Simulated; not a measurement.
# Single-point calculation of NaBi

System: NaBi (2 atoms in the cell).
Method: DFT PBE, scalar-relativistic, plane waves, PAW, no spin polarisation.

The structure derives from a Materials Project entry. Figures and captions count atoms from 1; the log counts them from 0 in places.

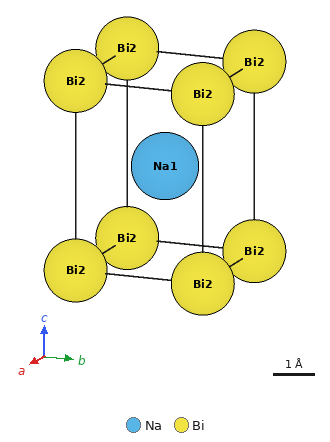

Fig. 1: The structure as given in the input (spheres-only view of the cell of the calculation, seen slightly off an axis; atoms are numbered from 1 in the order of the input).

**Input**
```yaml
crystal:
  lattice:
    - [3.40520362, 0.0, 0.0]
    - [0.0, 3.40520362, 0.0]
    - [0.0, 0.0, 4.86713862]
  atoms:
    - { symbol: Na, position: [0.5, 0.5, 0.5] }
    - { symbol: Bi, position: [0.0, 0.0, 0.0] }
basis:
  ecutwfc: 420
kpoints:
  mp_grid: { grid: [6, 6, 4] }
hamiltonian:
  xc: pbe
scf:
  occupations: { method: gaussian, width: 0.1 }
output:
  forces: true
  stress: true
  eigenvalues: true
```

Hardware: 4 threads of Intel Xeon (Sapphire Rapids), 16 GiB of memory available, shared host.

Run as:
```bash
dft run input.yaml --threads 4 --pin off --max-ram 10240MiB --backend cpu --events-out ev --progress --plain --runs-dir out
```

**Log**
```
Engine: dft, x86_64-unknown-linux-gnu
Pseudopotentials: kind: paw
Pseudopotential: Na, paw, valence charge 9, recommended cutoff 420 eV (normal), Na.paw
Pseudopotential: Bi, paw, valence charge 15, recommended cutoff 420 eV (normal), Bi.paw
Functional definition: PBE
  parameter kappa = 0.804
  parameter beta = 0.06672455060314922
  exchange = pbe_x(kappa = kappa, mu = beta*pi^2/3)
  correlation = pbe_c(beta = beta)
Crystal: 2 atoms, lattice volume = 56.436 Å³
Basis set: ecut = 420 eV, 1093 PW (Γ), exchange–correlation on 48×48×72 points (8 copies of the dense FFT grid, shifted against one another)
Bands: 16, of which v1, the nominal top of the filled ones, is band 12 counted from 1 (11 counted from 0)
Symmetry: 16 space group operations
Space group: P4/mmm (ITA 123), of the structure as read, at distance tolerance 3.8e-5 Å
k-points: 30 of 144
Non-local potential: Na, projectors of the file, l = 0: 3, l = 1: 2, l = 2: 1
Non-local potential: Bi, projectors of the file, l = 0: 2, l = 1: 2, l = 2: 2, l = 3: 2
PAW form: soft (Blöchl's): semilocal exchange-correlation on the pseudo side does not see the compensation charge
PAW one-centre angular grid: Na, 110 points (default); XC on 64 Gauss nodes
PAW one-centre angular grid: Bi, 590 points (default); XC on 64 Gauss nodes
Initial density: superposition of atomic densities (neutral atoms: chi_scale 0, normalization atom), corrected by the library's trained network
Initial wavefunctions: pseudopotential atomic-orbital guess
Functional: x = pbe(κ = 0.804, μ = 0.2195149727645171), c = pbe(β = 0.06672455060314922)
SCF iter   1: F=—  HF=-13883.584113 eV  |F-HF|=—  |Δ(HF+E_count)|=         —  Δρ=9.94e-4  dr2=7.64e-4  ethr=1.77e-3  ⟨swp⟩=5.5  Hψ=2291  notcnv=0
preconditioner: auto → none  [insulator: Δε(μ)=0.141 eV  Ē_g=9.302 eV  σ=0.100 eV  W_gap=0.57  n_scr=14 (ndim 8)  ℏωp=12.1 eV  f_vac=0.000  D(μ)=0.74/eV (n_scr^D=2)  ε∞_Penn≈2.7]
SCF iter   2: F=—  HF=-13883.582995 eV  |F-HF|=—  |Δ(HF+E_count)|=   1.12e-3  Δρ=5.45e-4  dr2=1.83e-4  ethr=3.19e-6  ⟨swp⟩=2.1  Hψ=1060  notcnv=0
SCF iter   3: F=—  HF=-13883.583066 eV  |F-HF|=—  |Δ(HF+E_count)|=   7.13e-5  Δρ=2.57e-4  dr2=4.92e-5  ethr=7.62e-7  ⟨swp⟩=2.0  Hψ=717  notcnv=0
SCF iter   4: F=—  HF=-13883.583013 eV  |F-HF|=—  |Δ(HF+E_count)|=   5.31e-5  Δρ=7.62e-5  dr2=3.38e-6  ethr=2.05e-7  ⟨swp⟩=2.0  Hψ=713  notcnv=0
SCF iter   5: F=—  HF=-13883.583014 eV  |F-HF|=—  |Δ(HF+E_count)|=   7.31e-7  Δρ=2.70e-5  dr2=2.85e-7  ethr=1.41e-8  ⟨swp⟩=2.0  Hψ=783  notcnv=0
SCF iter   6: F=-13883.583014 eV  HF=-13883.583014 eV  |F-HF|=6.49e-8  |Δ(HF+E_count)|=   6.64e-8  Δρ=1.08e-5  dr2=6.72e-8  ethr=4.17e-10  ⟨swp⟩=6.0  Hψ=2187  notcnv=0
SCF 1 converged in 6 iterations: F = -13883.583014 eV  dr2 = 6.72e-8
  greatest PAW one-centre occupation: 0.999 electrons in one spin orbital (limit 2), on the Na atom at site 0 (counted from 0), in its partial waves of l = 0
SCF converged after 6 iterations
Free energy (F): -13883.583014 eV
Harris-Foulkes:  -13883.583014 eV  (|F-HF|=6.49e-8)
Internal energy: -13883.579356 eV  (E = F + TS)
E sigma→0 (E₀):  -13883.581185 eV
Entropy (-TS):   -0.003658 eV (-1.829 meV/atom)
Fermi energy:    7.953764 eV
--- Per-component energies (eV) ---
  E_band       = -319.656791
  E_kinetic    = 423.871621
  E_local      = -2778.083376  (includes V_loc(G=0)·N_el)
  E_nonlocal   = 673.941247
  E_hartree    = 940.502001
  E_xc         = -190.301046
  E_vxc        = -194.493778  (∫ρ·V_xc dr)
  E_paw        = -10926.414573  (= ΣΔE_a)
  E_vpaw       = -325.908722  (= ΣTr[D̂ρ^β])
  E_aug_tail   = -0.000480  (compensation charges beyond the density's cutoff)
  E_ewald      = -2027.094751
  E_smearing   = -0.003658  (= −TS)
  E_closure    = 0.000000  (closes the sum)
  Σ components = -13883.583014   (vs F -13883.583014, Δ=0.00e0)
--- Forces (eV/Å), atoms counted from 1 ---
  atom   1  Na     0.00000000    -0.00000000    -0.00000000
  atom   2  Bi    -0.00000000     0.00000000     0.00000000
  max |Σ_I F_I| component: 1.05e-28 eV/Å
--- Stress (GPa, compression-positive) ---
        0.499667       0.000000       0.000000
        0.000000       0.499667       0.000000
        0.000000       0.000000       1.848103
  P = ⅓ Tr σ = 0.9491 GPa (9.491 kbar)
--- Band table (eV; the first three rows and the last of 30) ---
  k-point 0: bands = ["-44.7541", "-16.6739", "-16.6575", "-16.6575", "-14.9792", "-14.7799", "-14.7246", "-14.6845", "-14.6845", "-4.1840", "5.7738", "8.2606", "10.6779", "10.6779", "13.9637", "14.5087"]
  k-point 1: bands = ["-44.7541", "-16.6753", "-16.6578", "-16.6578", "-14.9792", "-14.7799", "-14.7228", "-14.6843", "-14.6843", "-4.0952", "4.3838", "10.6910", "10.7594", "10.7594", "14.1734", "14.8291"]
  k-point 2: bands = ["-44.7541", "-16.6768", "-16.6582", "-16.6582", "-14.9791", "-14.7799", "-14.7209", "-14.6841", "-14.6841", "-4.0008", "3.5871", "10.8461", "10.8461", "13.9109", "14.2335", "15.6303"]
  k-point 29: bands = ["-44.7495", "-16.7021", "-16.7021", "-16.6654", "-14.8982", "-14.7385", "-14.7385", "-14.6902", "-14.6113", "-0.9790", "5.3753", "5.3753", "7.6106", "10.7548", "11.3495", "11.3495"]
```

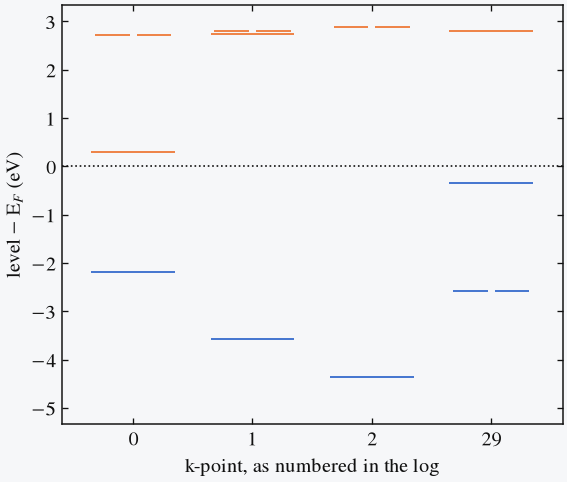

Fig. 2: Kohn–Sham levels near the Fermi level (dotted) at the few k-points that the log prints; levels within 0.02 eV of each other stand side by side. The system is metallic on the full mesh.

**Summary**

| quantity | value |
| --- | --- |
| outcome | converged |
| space group (tolerance 0.01 Å) | P4/mmm (123) |
| electrons treated | 24 |
| free energy | −13883.5830 eV |
| Fermi energy | 7.954 eV |
| gap on the k-point mesh | none (metallic) |
| pressure | 0.95 GPa |
| largest force (length of the vector) | under 0.001 eV/Å |
| peak memory | 0.39 GiB |

**Notes**

Spin–orbit coupling is left out, which matters for Bi.
